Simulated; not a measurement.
# Geometry relaxation, with input and output: C₂H₃BO

C₂H₃BO, computed with RKS PBE0-D4/def2-TZVP.

Figures and captions count atoms from 1; the log counts them from 0 in places.

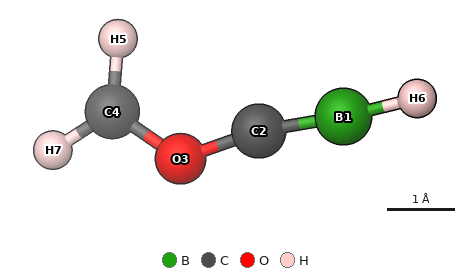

The structure as given in the input (ball-and-stick view, seen at a tilt; atoms are numbered from 1 in the order of the input).

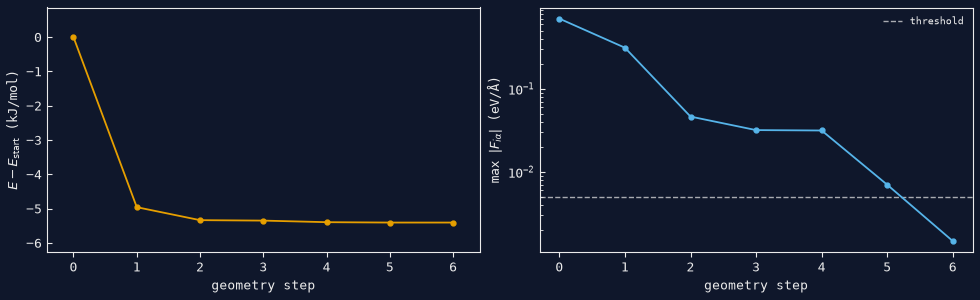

Progress of the relaxation, step by step (the first geometry is step 0 here and step 1 in the log).

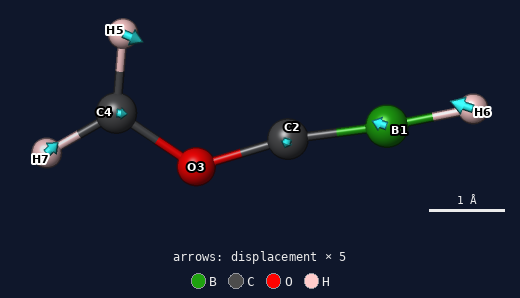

The starting structure with the displacements as teal arrows, magnified 5 times (ball-and-stick view, seen at a tilt). The two geometries are laid on each other by the best rigid fit. After 6 geometry steps the energy has fallen by 5.40 kJ/mol. The largest force component goes from 0.7 to 0.0015 eV/Å. The atom that moves furthest after the best rigid fit is H6 (0.068 Å). Largest moves by element: H 0.068 Å, B 0.045 Å, C 0.032 Å, O 0.015 Å. Among the contacts that change: B1–C2 1.351 → 1.325 Å, O3–C4 1.302 → 1.279 Å, B1–H6 1.192 → 1.172 Å, C4–H5 1.103 → 1.084 Å. Among the angles that change: B1–C2–O3 170.5° → 172.9°. (Atoms are counted from 1 in the order of the input.)

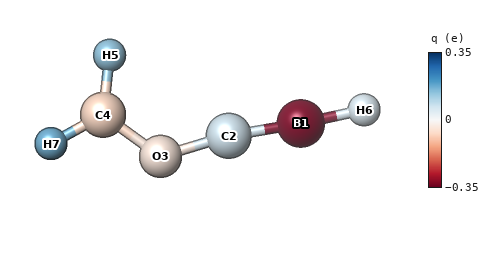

Mulliken charges, as the colour of each atom (ball-and-stick view, seen on its broad side; atoms are numbered from 1 in the order of the input). By element: B −0.33, C −0.07 to +0.07, O −0.04 and H +0.06 to +0.17 e.

These pictures come from the run below.

## Input file
```yaml
crystal:
  periodic: [false, false, false]
  atoms:
    - {symbol: B, position_ang: [0.688170, -2.271199, 1.348655]}
    - {symbol: C, position_ang: [0.175135, -1.280334, 0.587288]}
    - {symbol: O, position_ang: [-0.495223, -0.448879, -0.153568]}
    - {symbol: C, position_ang: [-0.109569, 0.704025, -0.618855]}
    - {symbol: H, position_ang: [0.903996, 1.070020, -0.385782]}
    - {symbol: H, position_ang: [1.210405, -3.102451, 2.025383]}
    - {symbol: H, position_ang: [-0.855711, 1.230782, -1.225840]}
basis:
  gaussian: {orbitals: def2-TZVP}
hamiltonian: {xc: pbe0, dispersion: d4}
relax: {f_tol: 0.005, max_steps: 200}
```

Command:
```bash
dft run in.yaml --threads 2 --pin off --events-out ev --progress --plain --max-ram 4352MiB
```

## The program's output
```
Functional definition: PBE0
  name "PBE0"
  cite "Adamo & Barone, J. Chem. Phys. 110, 6158 (1999) doi:10.1063/1.478522"
  cite "Perdew, Burke & Ernzerhof, Phys. Rev. Lett. 77, 3865 (1996) doi:10.1103/PhysRevLett.77.3865"
  parent pbe
  parameter a = 0.25
  parameter kappa = 0.804
  parameter beta = 0.06672455060314922
  exchange = (1 - a)*pbe_x(kappa = kappa, mu = beta*pi^2/3) + a*exact_x
  correlation = pbe_c(beta = beta)
812 factors; their error is unknown
mean field evaluation 1: about -4831.0971 eV, gradient 4.5e1 eV
mean field evaluation 2: about -4809.2083 eV, gradient 8.9e1 eV
mean field evaluation 4: about -4836.1864 eV, gradient 1.4e1 eV
mean field evaluation 8: about -4836.7927 eV, gradient 2.2e-1 eV
mean field evaluation 16: about -4836.7996 eV, gradient 6.7e-4 eV
mean field -4836.79962526 eV, -177.7491077277 hartree, gradient 3.7e-5 eV, S^2 0.000000; 0 other end points of the search recorded, 0 dependent functions left out
the calculation of the forces begins
reference -4836.79965542 eV, -177.7491088361 hartree; 14, 14 occupied and 128, 128 virtual orbitals, 812 factors
relax step   1: F+E_penalty+E_count = -4836.88286589 eV  Δ(F+E_penalty+E_count) = +0.000e0 eV  max|allowed force component| = 7.041e-1 eV/Å  Δτ_max = 0.0000 Å  (30 SCF iters, accepted)
these checks for a lower state are left out or cut short: starts, cluster_reference, orbital_swaps, neighbouring_geometries, increment
812 factors; their error is unknown
mean field -4836.85034312 eV, -177.7509715749 hartree, gradient 2.0e-5 eV, S^2 0.000000; 0 other end points of the search recorded, 0 dependent functions left out
the calculation of the forces begins
reference -4836.85037313 eV, -177.7509726778 hartree; 14, 14 occupied and 128, 128 virtual orbitals, 812 factors
relax step   2: F+E_penalty+E_count = -4836.93422687 eV  Δ(F+E_penalty+E_count) = -5.136e-2 eV  max|allowed force component| = 3.142e-1 eV/Å  Δτ_max = 0.0431 Å  (35 SCF iters, accepted)
these checks for a lower state are left out or cut short: starts, cluster_reference, orbital_swaps, neighbouring_geometries, increment
812 factors; their error is unknown
mean field evaluation 32: about -4836.8540 eV, gradient 1.9e-5 eV
mean field -4836.85404581 eV, -177.7511076460 hartree, gradient 1.9e-5 eV, S^2 0.000000; 0 other end points of the search recorded, 0 dependent functions left out
the calculation of the forces begins
reference -4836.85407576 eV, -177.7511087466 hartree; 14, 14 occupied and 128, 128 virtual orbitals, 812 factors
relax step   3: F+E_penalty+E_count = -4836.93814603 eV  Δ(F+E_penalty+E_count) = -3.919e-3 eV  max|allowed force component| = 4.655e-2 eV/Å  Δτ_max = 0.0141 Å  (36 SCF iters, accepted)
these checks for a lower state are left out or cut short: starts, cluster_reference, orbital_swaps, neighbouring_geometries, increment
812 factors; their error is unknown
mean field -4836.85417822 eV, -177.7511125120 hartree, gradient 1.9e-5 eV, S^2 0.000000; 0 other end points of the search recorded, 0 dependent functions left out
the calculation of the forces begins
reference -4836.85420816 eV, -177.7511136123 hartree; 14, 14 occupied and 128, 128 virtual orbitals, 812 factors
relax step   4: F+E_penalty+E_count = -4836.93828318 eV  Δ(F+E_penalty+E_count) = -1.372e-4 eV  max|allowed force component| = 3.198e-2 eV/Å  Δτ_max = 0.0024 Å  (37 SCF iters, accepted)
these checks for a lower state are left out or cut short: starts, cluster_reference, orbital_swaps, neighbouring_geometries, increment
812 factors; their error is unknown
mean field -4836.85460179 eV, -177.7511280780 hartree, gradient 1.9e-5 eV, S^2 0.000000; 0 other end points of the search recorded, 0 dependent functions left out
the calculation of the forces begins
reference -4836.85463170 eV, -177.7511291770 hartree; 14, 14 occupied and 128, 128 virtual orbitals, 812 factors
relax step   5: F+E_penalty+E_count = -4836.93875895 eV  Δ(F+E_penalty+E_count) = -4.758e-4 eV  max|allowed force component| = 3.163e-2 eV/Å  Δτ_max = 0.0173 Å  (36 SCF iters, accepted)
these checks for a lower state are left out or cut short: starts, cluster_reference, orbital_swaps, neighbouring_geometries, increment
812 factors; their error is unknown
mean field -4836.85466206 eV, -177.7511302930 hartree, gradient 1.9e-5 eV, S^2 0.000000; 0 other end points of the search recorded, 0 dependent functions left out
the calculation of the forces begins
reference -4836.85469195 eV, -177.7511313914 hartree; 14, 14 occupied and 128, 128 virtual orbitals, 812 factors
relax step   6: F+E_penalty+E_count = -4836.93887012 eV  Δ(F+E_penalty+E_count) = -1.112e-4 eV  max|allowed force component| = 7.023e-3 eV/Å  Δτ_max = 0.0078 Å  (36 SCF iters, accepted)
these checks for a lower state are left out or cut short: starts, cluster_reference, orbital_swaps, neighbouring_geometries, increment
812 factors; their error is unknown
mean field -4836.85466131 eV, -177.7511302654 hartree, gradient 1.9e-5 eV, S^2 0.000000; 0 other end points of the search recorded, 0 dependent functions left out
the calculation of the forces begins
reference -4836.85469120 eV, -177.7511313637 hartree; 14, 14 occupied and 128, 128 virtual orbitals, 812 factors
relax step   7: F+E_penalty+E_count = -4836.93887151 eV  Δ(F+E_penalty+E_count) = -1.385e-6 eV  max|allowed force component| = 1.472e-3 eV/Å  Δτ_max = 0.0009 Å  (36 SCF iters, accepted)
812 factors; their error is unknown
mean field evaluation 64: about -4836.8547 eV, gradient 1.2e-4 eV
mean field -4836.85466131 eV, -177.7511302654 hartree, gradient 1.9e-5 eV, S^2 0.000000; 1 other end points of the search recorded, 0 dependent functions left out
the calculation of the forces begins
reference -4836.85469120 eV, -177.7511313637 hartree; 14, 14 occupied and 128, 128 virtual orbitals, 812 factors
Total energy: -4836.93890139 eV, -177.7542260313 hartree
Atom 0 at     0.690639    -2.231749     1.327702 Å, force     0.000113    -0.000148     0.000028 eV/Å
Atom 1 at     0.149106    -1.283248     0.577792 Å, force    -0.000472     0.000727    -0.000576 eV/Å
Atom 2 at    -0.508808    -0.451422    -0.158035 Å, force     0.000454    -0.000607     0.000580 eV/Å
Atom 3 at    -0.104211     0.677399    -0.602080 Å, force     0.001472    -0.000438     0.000924 eV/Å
Atom 4 at     0.896678     1.015549    -0.359135 Å, force    -0.000872    -0.000427    -0.000144 eV/Å
Atom 5 at     1.213233    -3.042179     1.994010 Å, force     0.000015     0.000051     0.000019 eV/Å
Atom 6 at    -0.819434     1.217615    -1.202972 Å, force    -0.000710     0.000841    -0.000830 eV/Å
Dipole moment:    -0.052799     0.586528    -0.343126 e Å
```

## Trajectory as extended XYZ (Å, eV, eV/Å), 7 frames, from step=1 to step=7
```
7
Properties=species:S:1:pos:R:3:forces:R:3 step=1 energy=-4836.88287
B     0.6882   -2.2712    1.3487   -0.3253   0.7041  -0.5274
C     0.1751   -1.2803    0.5873    0.2915  -0.5243   0.4130
O    -0.4952   -0.4489   -0.1536    0.5030   0.5814  -0.1026
C    -0.1096    0.7040   -0.6189   -0.0615  -0.5508   0.2741
H     0.9040    1.0700   -0.3858   -0.5884  -0.2413  -0.1194
H     1.2104   -3.1025    2.0254   -0.2279   0.3660  -0.2957
H    -0.8557    1.2308   -1.2258    0.4086  -0.3350   0.3580
7
Properties=species:S:1:pos:R:3:forces:R:3 step=2 energy=-4836.93423
B     0.6836   -2.2484    1.3341   -0.0296   0.1307  -0.0863
C     0.1749   -1.2745    0.5839    0.0442  -0.1258   0.0890
O    -0.4946   -0.4508   -0.1523    0.1567   0.3142  -0.1053
C    -0.1055    0.6881   -0.6085   -0.0759  -0.2873   0.1254
H     0.8966    1.0424   -0.3738   -0.1542  -0.0572  -0.0350
H     1.2015   -3.0671    2.0024   -0.0588   0.0881  -0.0722
H    -0.8393    1.2122   -1.2085    0.1176  -0.0627   0.0844
7
Properties=species:S:1:pos:R:3:forces:R:3 step=3 energy=-4836.93815
B     0.6833   -2.2408    1.3297    0.0217   0.0201  -0.0030
C     0.1732   -1.2723    0.5820   -0.0183  -0.0465   0.0183
O    -0.4959   -0.4498   -0.1534    0.0037   0.0356  -0.0173
C    -0.1052    0.6814   -0.6045   -0.0269  -0.0423   0.0099
H     0.8932    1.0302   -0.3687    0.0102   0.0136  -0.0025
H     1.2004   -3.0549    1.9954    0.0003  -0.0065   0.0042
H    -0.8318    1.2082   -1.2032    0.0092   0.0260  -0.0097
7
Properties=species:S:1:pos:R:3:forces:R:3 step=4 energy=-4836.93828
B     0.6837   -2.2404    1.3296    0.0242   0.0135   0.0021
C     0.1717   -1.2733    0.5819   -0.0320  -0.0245   0.0005
O    -0.4973   -0.4500   -0.1539    0.0098   0.0132  -0.0040
C    -0.1055    0.6806   -0.6046   -0.0114  -0.0180   0.0073
H     0.8931    1.0290   -0.3680    0.0050   0.0073  -0.0028
H     1.2018   -3.0540    1.9956   -0.0014  -0.0046   0.0023
H    -0.8303    1.2101   -1.2033    0.0057   0.0132  -0.0055
7
Properties=species:S:1:pos:R:3:forces:R:3 step=5 energy=-4836.93876
B     0.6871   -2.2360    1.3286    0.0129   0.0068   0.0016
C     0.1563   -1.2807    0.5794    0.0106  -0.0117   0.0065
O    -0.5027   -0.4509   -0.1567   -0.0316   0.0022  -0.0079
C    -0.1043    0.6789   -0.6031    0.0031   0.0034  -0.0024
H     0.8955    1.0224   -0.3636    0.0039   0.0009   0.0031
H     1.2095   -3.0465    1.9951   -0.0041  -0.0033   0.0003
H    -0.8242    1.2147   -1.2024    0.0053   0.0017  -0.0012
7
Properties=species:S:1:pos:R:3:forces:R:3 step=6 energy=-4836.93887
B     0.6905   -2.2320    1.3277    0.0015  -0.0011   0.0016
C     0.1499   -1.2828    0.5779   -0.0004  -0.0034   0.0012
O    -0.5085   -0.4515   -0.1579    0.0010   0.0070  -0.0031
C    -0.1042    0.6774   -0.6022   -0.0041  -0.0012  -0.0007
H     0.8965    1.0159   -0.3594    0.0007  -0.0003   0.0004
H     1.2129   -3.0425    1.9941   -0.0003   0.0007  -0.0006
H    -0.8197    1.2175   -1.2030    0.0015  -0.0017   0.0012
7
Properties=species:S:1:pos:R:3:forces:R:3 step=7 energy=-4836.93887
B     0.6906   -2.2317    1.3277    0.0001  -0.0001   0.0000
C     0.1491   -1.2832    0.5778   -0.0005   0.0007  -0.0006
O    -0.5088   -0.4514   -0.1580    0.0005  -0.0006   0.0006
C    -0.1042    0.6774   -0.6021    0.0015  -0.0004   0.0009
H     0.8967    1.0155   -0.3591   -0.0009  -0.0004  -0.0001
H     1.2132   -3.0422    1.9940    0.0000   0.0001   0.0000
H    -0.8194    1.2176   -1.2030   -0.0007   0.0008  -0.0008
```

## Key numbers

| quantity | value |
| --- | --- |
| outcome | converged |
| total energy | −4836.9389 eV |
| mean-field energy | −4836.8547 eV |
| dispersion energy | −0.0842 eV |
| SCF solution under orbital rotations | stable |
| largest force (length of the vector) at the end | 0.002 eV/Å |
| dipole moment | 3.27 D |
| hardware | 2 threads of Arm Neoverse N1, 23 GiB of memory available, shared host |
| wall time | 27 s (CPU time 52 s) |
| peak memory | 0.23 GiB |
